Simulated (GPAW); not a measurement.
Two runs for the C K edge of atom 5 in Nb2CS2 (P-3m1). Run A: GPAW, LDA, excited-electron core hole (neutral cell), 15-atom cell with 5.7 Å between holes, 5×5×3 k points, dipole transitions, Gaussian full width 0.9 eV up to 4 eV, rising linearly to 3.5 eV at 25 eV. Run B differs in one choice.

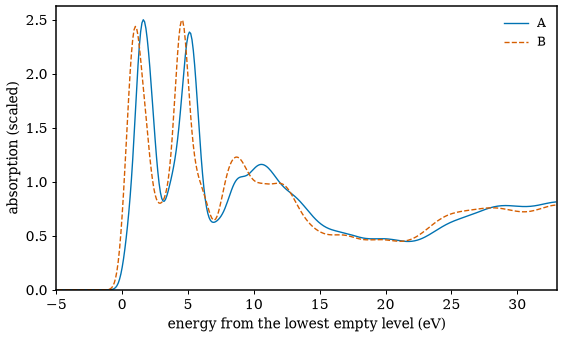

Energy from the lowest empty level; intensity scaled to a mean of 1 over the first 20 eV.

Q: What was changed?
a) the volume of the cell
b) the plane-wave cutoff
c) the broadening
d) the size of the supercell

(d): run B changes the supercell atoms from 15 to 5, and the k mesh follows the cell. Against the first run the r.m.s. difference is 32 %. A shift of -0.6 eV leaves 9 %. Another feature, at 4.5 eV (2.50), becomes the highest below 16 eV; the one at 1.6 eV (2.50) is now at 1.0 eV (2.44). Other settings could leave a like mark; this is the one that was changed.

What the underlying runs cost (GPAW, LDA, Nb2CS2, cutoff 430 eV), all on 4 MPI ranks of AMD EPYC 9R45 (Zen 5), shared host:

| run | atoms | k-mesh | spectrum's k-mesh | empty bands | core hole | wall time |
| --- | --- | --- | --- | --- | --- | --- |
| SCF | 5 | 9×9×3 | – | – | – | 7.7 s |
| core-level spectrum | 15 | 4×4×3 | 5×5×3 | 174 | XCH | 86 s |
| core-level spectrum (altered settings) | 5 | 7×7×3 | 9×9×3 | 60 | XCH | 15 s |

[Hosts, paths, dates, database ids (printed as entryN), source tags and the programs' standing remarks are cut or masked in the printed files.]

[Lists of maxima count a maximum above −3 eV only where it reaches 4 % of the highest in the window and stands out from its surroundings by 2 % of it (1.5 % where it reaches 55 %); shoulders and weaker maxima are passed over, and of the rest the first, up to two pre-edge ones and the few strongest are named.]
